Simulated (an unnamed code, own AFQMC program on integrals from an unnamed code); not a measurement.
**SiGe4H10 (singlet): quantum Monte Carlo beside coupled cluster, def2-SVP**

Aim: compute SiGe4H10 (singlet) with auxiliary-field quantum Monte Carlo on the same integrals as coupled cluster, and set the energies side by side.

Method: def2-SVP, frozen cores; program: unnamed code, Gaussian basis, and an in-house AFQMC program on its integrals; all values are calculated.

To be run: CCSD(T) on RHF; CCSD(T) on RHF; PBE (unrestricted); MP2 on RHF; PBE (unrestricted); r2SCAN (unrestricted); PBE0 (unrestricted); B3LYP (unrestricted); r2SCAN (unrestricted); wB97M-V (unrestricted); B2PLYP (unrestricted); PBE0 (unrestricted); B3LYP (unrestricted); wB97M-V (unrestricted); B2PLYP (unrestricted); Phaseless AFQMC, CISD trial on RHF; UHF.

1 further run of the same task is left out (it didn't finish). Runs told in other sessions of the task aren't counted.

**1. The system**

The geometry is a PBE0/def2-SVP stationary point (not a proven minimum). No spin-orbit coupling is included. The filled d shell of Ge may be among the frozen orbitals whatever the setting's name suggests.

15 atoms, charge 0, spin multiplicity 1.

Atoms are counted from 1 here; the program's logs count them from 0.

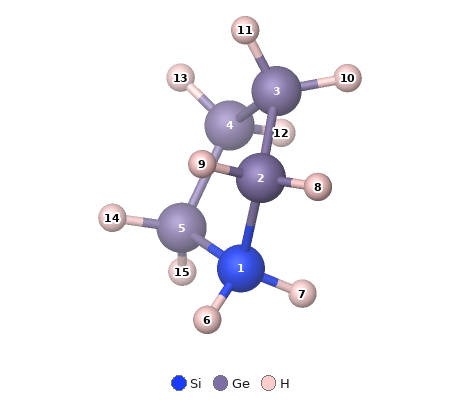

The geometry (silicon blue, germanium purple, hydrogen pink); atoms are numbered from 1 in the order of the file.

**2. CCSD(T) on RHF**

The input, in.yaml:

```yaml
crystal:
  periodic: [false, false, false]
  atoms:
    - {symbol: Si, position_ang: [-1.665743, -0.964453, 0.606442]}
    - {symbol: Ge, position_ang: [0.519514, -1.919333, 0.398471]}
    - {symbol: Ge, position_ang: [1.785439, -0.321358, -0.948146]}
    - {symbol: Ge, position_ang: [0.570052, 1.794735, -0.797206]}
    - {symbol: Ge, position_ang: [-1.264968, 1.389520, 0.760518]}
    - {symbol: H, position_ang: [-2.423411, -1.504617, 1.777873]}
    - {symbol: H, position_ang: [-2.442918, -1.244655, -0.642830]}
    - {symbol: H, position_ang: [0.499066, -3.323181, -0.237055]}
    - {symbol: H, position_ang: [1.166676, -2.028500, 1.795066]}
    - {symbol: H, position_ang: [1.853062, -0.792620, -2.414823]}
    - {symbol: H, position_ang: [3.226945, -0.175584, -0.421660]}
    - {symbol: H, position_ang: [0.006935, 2.174174, -2.182024]}
    - {symbol: H, position_ang: [1.481886, 2.940327, -0.315696]}
    - {symbol: H, position_ang: [-0.802557, 1.739926, 2.190521]}
    - {symbol: H, position_ang: [-2.509977, 2.235616, 0.430547]}
basis:
  gaussian: {orbitals: def2-SVP}
magnetization: {spin_polarized: false}
correlation: {method: ccsd_t, electrons: outside_noble_gas, hamiltonian_folder: ham}
```

Started as:

```
$ dft run in.yaml --threads 1 --pin off --events-out ev --progress --plain --max-ram 16896MiB --backend cuda --devices 0, --max-vram 18GiB
```

The program printed:

```text
Functional definition: HF
  name "HF"
  cite "Fock, Z. Phys. 61, 126 (1930) doi:10.1007/BF01340294"
  parent pbe
  exchange = exact_x
  correlation = 0
1931 factors; integrals over basis functions are off by at most 1.5e-3 eV
mean field evaluation 1: about -233882.8077 eV, gradient 1.9e1 eV
mean field evaluation 2: about -233882.8106 eV, gradient 1.9e1 eV
mean field evaluation 4: about -233884.7857 eV, gradient 3.6e0 eV
mean field evaluation 8: about -233884.8171 eV, gradient 6.9e-5 eV
mean field evaluation 16: about -233884.8160 eV, gradient 1.2e-1 eV
mean field -233884.81711746 eV, -8595.1084962436 hartree, gradient 8.5e-7 eV, S^2 0.000000; 0 other end points of the search recorded, 0 dependent functions left out
61 core orbitals not correlated: weight in the atoms' cores, before any rotation towards them, 0.999 or more for the frozen orbitals, at most 0.000 for the correlated occupied ones
reference -233884.81711746 eV, -8595.1084962436 hartree; 15, 15 occupied and 120, 120 virtual orbitals, 1931 factors
second order -13.12316569 eV of doubles, -0.00000000 eV of singles
cycle   1  -14.91999607 eV  change    -1.8e0 eV  update   1.1e-1
cycle   2  -15.57585582 eV  change   -6.6e-1 eV  update   3.6e-2
cycle   3  -15.62405585 eV  change   -4.8e-2 eV  update   1.0e-2
cycle   4  -15.61906788 eV  change    5.0e-3 eV  update   3.2e-3
cycle   5  -15.61763713 eV  change    1.4e-3 eV  update   8.8e-4
cycle   6  -15.61735077 eV  change    2.9e-4 eV  update   2.6e-4
cycle   7  -15.61732601 eV  change    2.5e-5 eV  update   7.2e-5
cycle   8  -15.61734233 eV  change   -1.6e-5 eV  update   2.3e-5
perturbative correction -0.51365767 eV, -0.0188765711 hartree
Total energy: -233900.94811746 eV, -8595.7012995596 hartree
```

Wall time 3.5 s (1 × NVIDIA H100 80GB HBM3 with 1 thread of AMD EPYC 7R13 (Zen 3), shared host); peak host memory 0.84 GiB.

From the report: correlation -16.1310 eV; T1 0.013; largest double amplitude 0.03.

This run also writes the integrals to the folder ham.

**3. CCSD(T) on RHF**

Edit in.yaml of step 2 so:

```diff
@@ -19,4 +19,4 @@
 basis:
-  gaussian: {orbitals: def2-SVP}
+  gaussian: {orbitals: def2-TZVPP}
 magnetization: {spin_polarized: false}
-correlation: {method: ccsd_t, electrons: outside_noble_gas, hamiltonian_folder: ham}
+correlation: {method: ccsd_t, electrons: outside_noble_gas}
```

Launched as before.

The program printed (excerpt; [...] marks lines left out):

```text
Functional definition: HF
  name "HF"
  cite "Fock, Z. Phys. 61, 126 (1930) doi:10.1007/BF01340294"
  parent pbe
[...]
2280 factors; integrals over basis functions are off by at most 1.0e-3 eV
[...]
mean field -233916.37061056 eV, -8596.2680657274 hartree, gradient 6.5e-6 eV, S^2 0.000000; 0 other end points of the search recorded, 0 dependent functions left out
61 core orbitals not correlated: weight in the atoms' cores, before any rotation towards them, 0.999 or more for the frozen orbitals, at most 0.000 for the correlated occupied ones
reference -233916.37061056 eV, -8596.2680657274 hartree; 15, 15 occupied and 298, 298 virtual orbitals, 2280 factors
second order -16.22407403 eV of doubles, -0.00000000 eV of singles
cycle   1  -17.96050957 eV  change    -1.7e0 eV  update   1.1e-1
[...]
cycle   8  -18.67823440 eV  change   -3.5e-5 eV  update   3.5e-5
perturbative correction -0.74841995 eV, -0.0275039258 hartree
Total energy: -233935.79726491 eV, -8596.9819821069 hartree
```

Run time: 8 s. Hardware: 1 × NVIDIA H100 80GB HBM3 with 1 thread of AMD EPYC 7R13 (Zen 3), shared host; peak host memory 0.9 GiB.

From the report: correlation -19.4267 eV; T1 0.013; largest double amplitude 0.02.

**4. PBE (unrestricted)**

Edit in.yaml of step 3 so:

```diff
@@ -19,4 +19,5 @@
 basis:
-  gaussian: {orbitals: def2-TZVPP}
-magnetization: {spin_polarized: false}
-correlation: {method: ccsd_t, electrons: outside_noble_gas}
+  gaussian: {orbitals: def2-SVP}
+magnetization: {spin_polarized: true, initial_magnetization: 0}
+hamiltonian: {xc: {name: PBE}}
+output: {orbitals: {seedname: orbitals}}
```

Started as:

```
$ dft run in.yaml --threads 1 --pin off --events-out ev --progress --plain --max-ram 5632MiB --backend cpu
```

The program printed:

```text
Functional definition: PBE
  name "PBE"
  cite "Perdew, Burke & Ernzerhof, Phys. Rev. Lett. 77, 3865 (1996) doi:10.1103/PhysRevLett.77.3865"
  parent pbe
  parameter kappa = 0.804
  parameter beta = 0.06672455060314922
  exchange = pbe_x(kappa = kappa, mu = beta*pi^2/3)
  correlation = pbe_c(beta = beta)
2180 factors; their error is unknown
mean field evaluation 1: about -234042.6674 eV, gradient 2.8e1 eV
mean field evaluation 2: about -234043.2181 eV, gradient 3.0e1 eV
mean field evaluation 4: about -234044.9583 eV, gradient 1.3e0 eV
mean field evaluation 8: about -234044.8036 eV, gradient 8.7e-2 eV
mean field -234044.80362682 eV, -8600.9878920200 hartree, gradient 5.7e-5 eV, S^2 0.000000; 0 other end points of the search recorded, 0 dependent functions left out
reference -234044.80367733 eV, -8600.9878938761 hartree; 76, 76 occupied and 120, 120 virtual orbitals, 2180 factors
Total energy: -234044.80367733 eV, -8600.9878938761 hartree
```

Run time: 13 s. Hardware: 1 thread of AMD EPYC 7R13 (Zen 3), shared host; peak memory 0.74 GiB.

From the report: ⟨S²⟩ of the determinant 0.000 (pure singlet: 0.00).

**5. MP2 on RHF**

Edit in.yaml of step 4 so:

```diff
@@ -19,5 +19,4 @@
 basis:
-  gaussian: {orbitals: def2-SVP}
-magnetization: {spin_polarized: true, initial_magnetization: 0}
-hamiltonian: {xc: {name: PBE}}
-output: {orbitals: {seedname: orbitals}}
+  gaussian: {orbitals: "def2-QZVPP.json"}
+magnetization: {spin_polarized: false}
+correlation: {method: mp2, electrons: outside_noble_gas}
```

Started as:

```
$ dft run in.yaml --threads 1 --pin off --events-out ev --progress --plain --max-ram 16896MiB --backend cuda --devices 0, --max-vram 18GiB
```

The program printed:

```text
Functional definition: HF
  name "HF"
  cite "Fock, Z. Phys. 61, 126 (1930) doi:10.1007/BF01340294"
  parent pbe
  exchange = exact_x
  correlation = 0
4561 factors; integrals over basis functions are off by at most 8.8e-4 eV
mean field evaluation 1: about -233918.5448 eV, gradient 2.0e1 eV
mean field evaluation 2: about -233918.6819 eV, gradient 2.0e1 eV
mean field evaluation 4: about -233921.1105 eV, gradient 5.0e0 eV
mean field evaluation 8: about -233921.1489 eV, gradient 1.6e-1 eV
mean field -233921.14898977 eV, -8596.4436679246 hartree, gradient 9.7e-7 eV, S^2 0.000000; 0 other end points of the search recorded, 0 dependent functions left out
61 core orbitals not correlated: weight in the atoms' cores, before any rotation towards them, 1.000 or more for the frozen orbitals, at most 0.000 for the correlated occupied ones
reference -233921.14898977 eV, -8596.4436679246 hartree; 15, 15 occupied and 650, 650 virtual orbitals, 4561 factors
second order -17.31061091 eV of doubles, -0.00000000 eV of singles
Total energy: -233938.45960068 eV, -8597.0798211420 hartree
```

It took 12 s on 1 × NVIDIA H100 80GB HBM3 with 1 thread of AMD EPYC 7R13 (Zen 3), shared host; peak host memory 1.4 GiB.

**6. PBE (unrestricted)**

Edit in.yaml of step 5 so:

```diff
@@ -19,4 +19,5 @@
 basis:
-  gaussian: {orbitals: "def2-QZVPP.json"}
-magnetization: {spin_polarized: false}
-correlation: {method: mp2, electrons: outside_noble_gas}
+  gaussian: {orbitals: def2-TZVP}
+magnetization: {spin_polarized: true, initial_magnetization: 0}
+hamiltonian: {xc: {name: PBE}}
+output: {orbitals: {seedname: orbitals}}
```

Same command.

The program printed:

```text
Functional definition: PBE
  name "PBE"
  cite "Perdew, Burke & Ernzerhof, Phys. Rev. Lett. 77, 3865 (1996) doi:10.1103/PhysRevLett.77.3865"
  parent pbe
  parameter kappa = 0.804
  parameter beta = 0.06672455060314922
  exchange = pbe_x(kappa = kappa, mu = beta*pi^2/3)
  correlation = pbe_c(beta = beta)
2124 factors; their error is unknown
mean field evaluation 1: about -234073.4257 eV, gradient 3.4e1 eV
mean field evaluation 2: about -234073.7729 eV, gradient 4.0e1 eV
mean field evaluation 4: about -234076.2152 eV, gradient 1.6e0 eV
mean field evaluation 8: about -234076.2256 eV, gradient 1.0e-1 eV
mean field evaluation 16: about -234076.1767 eV, gradient 4.3e-5 eV
mean field -234076.17669934 eV, -8602.1408311696 hartree, gradient 4.3e-5 eV, S^2 0.000000; 0 other end points of the search recorded, 0 dependent functions left out
reference -234076.17675928 eV, -8602.1408333723 hartree; 76, 76 occupied and 213, 213 virtual orbitals, 2124 factors
Total energy: -234076.17675928 eV, -8602.1408333723 hartree
```

Run time: 3.2 s. Hardware: 1 × NVIDIA H100 80GB HBM3 with 1 thread of AMD EPYC 7R13 (Zen 3), shared host; peak host memory 0.94 GiB.

From the report: ⟨S²⟩ of the determinant 0.000 (pure singlet: 0.00).

**7. r2SCAN (unrestricted)**

Edit in.yaml of step 6 so:

```diff
@@ -21,3 +21,2 @@
 magnetization: {spin_polarized: true, initial_magnetization: 0}
-hamiltonian: {xc: {name: PBE}}
-output: {orbitals: {seedname: orbitals}}
+hamiltonian: {xc: {name: r2SCAN}}
```

Launched as before.

The program printed:

```text
Functional definition: r2SCAN
  name "r2SCAN"
  cite "Furness, Kaplan, Ning, Perdew & Sun, J. Phys. Chem. Lett. 11, 8208 (2020) doi:10.1021/acs.jpclett.0c02405"
  cite "Furness, Kaplan, Ning, Perdew & Sun, J. Phys. Chem. Lett. 11, 9248 (2020) doi:10.1021/acs.jpclett.0c03077"
  parent r2scan
  parameter k0 = 0.174
  parameter k1 = 0.065
  parameter a1 = 4.9479
  exchange = r2scan_x(k0 = k0, k1 = k1, a1 = a1)
  correlation = r2scan_c
2124 factors; their error is unknown
mean field evaluation 1: about -234111.9223 eV, gradient 2.5e1 eV
mean field evaluation 2: about -234112.4024 eV, gradient 2.7e1 eV
mean field evaluation 4: about -234113.4655 eV, gradient 1.1e0 eV
mean field evaluation 8: about -234113.4334 eV, gradient 6.7e-2 eV
mean field -234113.43346928 eV, -8603.5099922112 hartree, gradient 6.4e-5 eV, S^2 0.000000; 0 other end points of the search recorded, 0 dependent functions left out
reference -234113.43348927 eV, -8603.5099929461 hartree; 76, 76 occupied and 213, 213 virtual orbitals, 2124 factors
Total energy: -234113.43348927 eV, -8603.5099929461 hartree
```

Wall time 4.2 s (1 × NVIDIA H100 80GB HBM3 with 1 thread of AMD EPYC 7R13 (Zen 3), shared host); peak host memory 1 GiB.

From the report: ⟨S²⟩ of the determinant 0.000 (pure singlet: 0.00).

**8. PBE0 (unrestricted)**

Edit in.yaml of step 7 so:

```diff
@@ -21,2 +21,3 @@
 magnetization: {spin_polarized: true, initial_magnetization: 0}
-hamiltonian: {xc: {name: r2SCAN}}
+hamiltonian: {xc: {name: PBE0}}
+output: {orbitals: {seedname: orbitals}}
```

Launched as before.

The program printed:

```text
Functional definition: PBE0
  name "PBE0"
  cite "Adamo & Barone, J. Chem. Phys. 110, 6158 (1999) doi:10.1063/1.478522"
  cite "Perdew, Burke & Ernzerhof, Phys. Rev. Lett. 77, 3865 (1996) doi:10.1103/PhysRevLett.77.3865"
  parent pbe
  parameter a = 0.25
  parameter kappa = 0.804
  parameter beta = 0.06672455060314922
  exchange = (1 - a)*pbe_x(kappa = kappa, mu = beta*pi^2/3) + a*exact_x
  correlation = pbe_c(beta = beta)
2026 factors; integrals over basis functions are off by at most 9.7e-4 eV
mean field evaluation 1: about -234082.2289 eV, gradient 2.1e1 eV
mean field evaluation 2: about -234082.5243 eV, gradient 2.1e1 eV
mean field evaluation 4: about -234083.1466 eV, gradient 5.2e-1 eV
mean field evaluation 8: about -234083.2351 eV, gradient 5.0e-2 eV
mean field evaluation 16: about -234083.2351 eV, gradient 3.2e-5 eV
mean field -234083.23511680 eV, -8602.4002232269 hartree, gradient 3.2e-5 eV, S^2 0.000000; 0 other end points of the search recorded, 0 dependent functions left out
reference -234083.23516230 eV, -8602.4002248991 hartree; 76, 76 occupied and 213, 213 virtual orbitals, 2026 factors
Total energy: -234083.23516230 eV, -8602.4002248991 hartree
```

Run time: 4.2 s. Hardware: 1 × NVIDIA H100 80GB HBM3 with 1 thread of AMD EPYC 7R13 (Zen 3), shared host; peak host memory 0.96 GiB.

From the report: ⟨S²⟩ of the determinant 0.000 (pure singlet: 0.00).

**9. B3LYP (unrestricted)**

Edit in.yaml of step 8 so:

```diff
@@ -21,3 +21,2 @@
 magnetization: {spin_polarized: true, initial_magnetization: 0}
-hamiltonian: {xc: {name: PBE0}}
-output: {orbitals: {seedname: orbitals}}
+hamiltonian: {xc: {name: B3LYP}}
```

Launched as before.

The program printed (excerpt; [...] marks lines left out):

```text
Functional definition: B3LYP
  name "B3LYP"
  cite "Stephens, Devlin, Chabalowski & Frisch, J. Phys. Chem. 98, 11623 (1994) doi:10.1021/j100096a001"
  cite "Becke, Phys. Rev. A 38, 3098 (1988) doi:10.1103/PhysRevA.38.3098"
  cite "Lee, Yang & Parr, Phys. Rev. B 37, 785 (1988) doi:10.1103/PhysRevB.37.785"
  cite "Vosko, Wilk & Nusair, Can. J. Phys. 58, 1200 (1980) doi:10.1139/p80-159"
[...]
2026 factors; integrals over basis functions are off by at most 9.7e-4 eV
[...]
mean field -234120.81210196 eV, -8603.7811519610 hartree, gradient 3.0e-5 eV, S^2 0.000000; 0 other end points of the search recorded, 0 dependent functions left out
reference -234120.81248064 eV, -8603.7811658770 hartree; 76, 76 occupied and 213, 213 virtual orbitals, 2026 factors
Total energy: -234120.81248064 eV, -8603.7811658770 hartree
```

Run time: 3.6 s. Hardware: 1 × NVIDIA H100 80GB HBM3 with 1 thread of AMD EPYC 7R13 (Zen 3), shared host; peak host memory 0.95 GiB.

From the report: ⟨S²⟩ of the determinant 0.000 (pure singlet: 0.00).

**10. r2SCAN (unrestricted)**

Edit in.yaml of step 9 so:

```diff
@@ -19,4 +19,4 @@
 basis:
-  gaussian: {orbitals: def2-TZVP}
+  gaussian: {orbitals: def2-SVP}
 magnetization: {spin_polarized: true, initial_magnetization: 0}
-hamiltonian: {xc: {name: B3LYP}}
+hamiltonian: {xc: {name: r2SCAN}}
```

Started as:

```
$ dft run in.yaml --threads 1 --pin off --events-out ev --progress --plain --max-ram 5632MiB --backend cpu
```

The program printed:

```text
Functional definition: r2SCAN
  name "r2SCAN"
  cite "Furness, Kaplan, Ning, Perdew & Sun, J. Phys. Chem. Lett. 11, 8208 (2020) doi:10.1021/acs.jpclett.0c02405"
  cite "Furness, Kaplan, Ning, Perdew & Sun, J. Phys. Chem. Lett. 11, 9248 (2020) doi:10.1021/acs.jpclett.0c03077"
  parent r2scan
  parameter k0 = 0.174
  parameter k1 = 0.065
  parameter a1 = 4.9479
  exchange = r2scan_x(k0 = k0, k1 = k1, a1 = a1)
  correlation = r2scan_c
2180 factors; their error is unknown
mean field evaluation 1: about -234081.5928 eV, gradient 2.1e1 eV
mean field evaluation 2: about -234082.0820 eV, gradient 2.1e1 eV
mean field evaluation 4: about -234082.8355 eV, gradient 8.2e-1 eV
mean field evaluation 8: about -234082.6903 eV, gradient 7.2e-2 eV
mean field -234082.69029822 eV, -8602.3802015135 hartree, gradient 6.0e-5 eV, S^2 0.000000; 0 other end points of the search recorded, 0 dependent functions left out
reference -234082.69031457 eV, -8602.3802021140 hartree; 76, 76 occupied and 120, 120 virtual orbitals, 2180 factors
Total energy: -234082.69031457 eV, -8602.3802021140 hartree
```

Wall time 31 s (1 thread of AMD EPYC 7R13 (Zen 3), shared host); peak memory 0.74 GiB.

From the report: ⟨S²⟩ of the determinant 0.000 (pure singlet: 0.00).

**11. wB97M-V (unrestricted)**

Edit in.yaml of step 10 so:

```diff
@@ -19,4 +19,5 @@
 basis:
-  gaussian: {orbitals: def2-SVP}
+  gaussian: {orbitals: def2-TZVP}
 magnetization: {spin_polarized: true, initial_magnetization: 0}
-hamiltonian: {xc: {name: r2SCAN}}
+hamiltonian: {xc: {name: wB97M-V}}
+output: {orbitals: {seedname: orbitals}}
```

Started as:

```
$ dft run in.yaml --threads 1 --pin off --events-out ev --progress --plain --max-ram 16896MiB --backend cuda --devices 0, --max-vram 18GiB
```

The program printed (excerpt; [...] marks lines left out):

```text
Functional definition: wB97M-V
  name "wB97M-V"
  cite "Mardirossian & Head-Gordon, J. Chem. Phys. 144, 214110 (2016) doi:10.1063/1.4952647"
  cite "Becke, J. Chem. Phys. 107, 8554 (1997) doi:10.1063/1.475007"
  cite "Vydrov & Van Voorhis, J. Chem. Phys. 133, 244103 (2010) doi:10.1063/1.3521275"
  # Of w^i u^j: cxij and so on, Table III.
[...]
  gx(w, u) = 1 - cx + cx01*u + cx10*w
  gss(w, u) = css00 + css04*u^4 + css10*w + css20*w^2 + css43*w^4*u^3
  gos(w, u) = cos00 + cos10*w + (cos20 + cos21*u)*w^2 + (cos60 + cos61*u)*w^6
[...]
      + integral(e_c_pw_mod_opposite_spin*gos(b97_w_opposite, b97_u_opposite)) + vv10(b, c)
2026 factors; integrals over basis functions are off by at most 9.7e-4 eV
498 factors; integrals over basis functions are off by at most 5.4e-6 eV
[...]
mean field -234100.95056135 eV, -8603.0512538062 hartree, gradient 5.7e-5 eV, S^2 0.000000; 0 other end points of the search recorded, 0 dependent functions left out
reference -234100.95063011 eV, -8603.0512563329 hartree; 76, 76 occupied and 213, 213 virtual orbitals, 2026 factors
Total energy: -234100.95063011 eV, -8603.0512563329 hartree
```

Wall time 8 s (1 × NVIDIA H100 80GB HBM3 with 1 thread of AMD EPYC 7R13 (Zen 3), shared host); peak host memory 1.2 GiB.

From the report: ⟨S²⟩ of the determinant 0.000 (pure singlet: 0.00).

**12. B2PLYP (unrestricted)**

Edit in.yaml of step 11 so:

```diff
@@ -21,3 +21,3 @@
 magnetization: {spin_polarized: true, initial_magnetization: 0}
-hamiltonian: {xc: {name: wB97M-V}}
-output: {orbitals: {seedname: orbitals}}
+hamiltonian: {xc: {name: B2PLYP}}
+correlation: {electrons: outside_noble_gas}
```

The command is unchanged.

The program printed (excerpt; [...] marks lines left out):

```text
Functional definition: B2PLYP
  name "B2PLYP"
  cite "Grimme, J. Chem. Phys. 124, 034108 (2006) doi:10.1063/1.2148954"
  cite "Becke, Phys. Rev. A 38, 3098 (1988) doi:10.1103/PhysRevA.38.3098"
  cite "Lee, Yang & Parr, Phys. Rev. B 37, 785 (1988) doi:10.1103/PhysRevB.37.785"
[...]
2026 factors; integrals over basis functions are off by at most 9.7e-4 eV
[...]
mean field -234060.74843486 eV, -8601.5738529077 hartree, gradient 4.1e-6 eV, S^2 0.000000; 0 other end points of the search recorded, 0 dependent functions left out
61 core orbitals not correlated: weight in the atoms' cores, before any rotation towards them, 0.999 or more for the frozen orbitals, at most 0.001 for the correlated occupied ones
reference -234060.74867777 eV, -8601.5738618345 hartree; 15, 15 occupied and 213, 213 virtual orbitals, 2026 factors
second order -19.34378407 eV of doubles, -0.00000000 eV of singles
Total energy: -234065.97149947 eV, -8601.7657969917 hartree
```

Run time: 3.4 s. Hardware: 1 × NVIDIA H100 80GB HBM3 with 1 thread of AMD EPYC 7R13 (Zen 3), shared host; peak host memory 1.5 GiB.

From the report: ⟨S²⟩ of the determinant 0.000 (pure singlet: 0.00).

**13. PBE0 (unrestricted)**

Edit in.yaml of step 12 so:

```diff
@@ -19,5 +19,5 @@
 basis:
-  gaussian: {orbitals: def2-TZVP}
+  gaussian: {orbitals: def2-SVP}
 magnetization: {spin_polarized: true, initial_magnetization: 0}
-hamiltonian: {xc: {name: B2PLYP}}
-correlation: {electrons: outside_noble_gas}
+hamiltonian: {xc: {name: PBE0}}
+output: {orbitals: {seedname: orbitals}}
```

Started as:

```
$ dft run in.yaml --threads 1 --pin off --events-out ev --progress --plain --max-ram 5632MiB --backend cpu
```

The program printed:

```text
Functional definition: PBE0
  name "PBE0"
  cite "Adamo & Barone, J. Chem. Phys. 110, 6158 (1999) doi:10.1063/1.478522"
  cite "Perdew, Burke & Ernzerhof, Phys. Rev. Lett. 77, 3865 (1996) doi:10.1103/PhysRevLett.77.3865"
  parent pbe
  parameter a = 0.25
  parameter kappa = 0.804
  parameter beta = 0.06672455060314922
  exchange = (1 - a)*pbe_x(kappa = kappa, mu = beta*pi^2/3) + a*exact_x
  correlation = pbe_c(beta = beta)
1931 factors; integrals over basis functions are off by at most 1.5e-3 eV
mean field evaluation 1: about -234051.2598 eV, gradient 1.7e1 eV
mean field evaluation 2: about -234051.5470 eV, gradient 1.5e1 eV
mean field evaluation 4: about -234051.9722 eV, gradient 4.3e-1 eV
mean field evaluation 8: about -234052.0267 eV, gradient 3.1e-2 eV
mean field -234052.02668393 eV, -8601.2533344728 hartree, gradient 5.8e-5 eV, S^2 0.000000; 0 other end points of the search recorded, 0 dependent functions left out
reference -234052.02672197 eV, -8601.2533358706 hartree; 76, 76 occupied and 120, 120 virtual orbitals, 1931 factors
Total energy: -234052.02672197 eV, -8601.2533358706 hartree
```

Wall time 26 s (1 thread of AMD EPYC 7R13 (Zen 3), shared host); peak memory 1.1 GiB.

From the report: ⟨S²⟩ of the determinant 0.000 (pure singlet: 0.00).

(Part 1 of 2 ends here.)
